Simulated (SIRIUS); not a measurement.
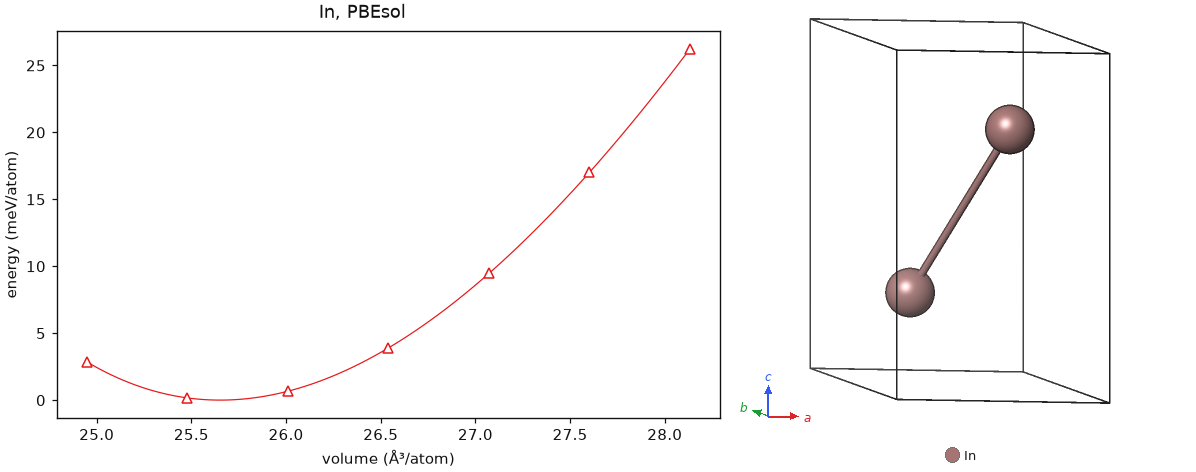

The figure shows the energy against volume for In, space group P6_3/mmc (No. 194). The conventional cell is drawn beside the plot.

Cell as given: a = 3.335 Å, b = 3.335 Å, c = 5.509 Å, α = 90.00°, β = 90.00°, γ = 120.00°; 2 atoms.

Method: plane-wave DFT, no spin polarisation; energies at scaled volumes of the given cell, shape and fractions fixed, counted from the fit's minimum, third-order Birch-Murnaghan fit (SIRIUS 7.10.0). Level: PBEsol.

```json
{"setting": "k mesh", "value": "9×9×5"}
{"setting": "occupations", "value": "Fermi–Dirac"}
{"setting": "smearing width", "value": "0.05 eV"}
{"setting": "potentials", "value": "dojo sr pbesol 0.4.1 standard"}
{"setting": "wave cutoff", "value": "960 eV"}
{"setting": "density cutoff", "value": "3840 eV"}
```

Give the fitted equation-of-state parameters.

A third-order Birch–Murnaghan fit gives V0 = 25.65 Å³/atom, B0 = 44.2 GPa.

Limits of the calculation: shape and atomic fractions are frozen while scaling, which makes layered, chain and framework solids too stiff.

Cost: the PBEsol equation of state behind this (2 atoms in its input) needed 6.7 min on one thread of Arm Neoverse V2. The host was shared with other jobs, which can slow a run.
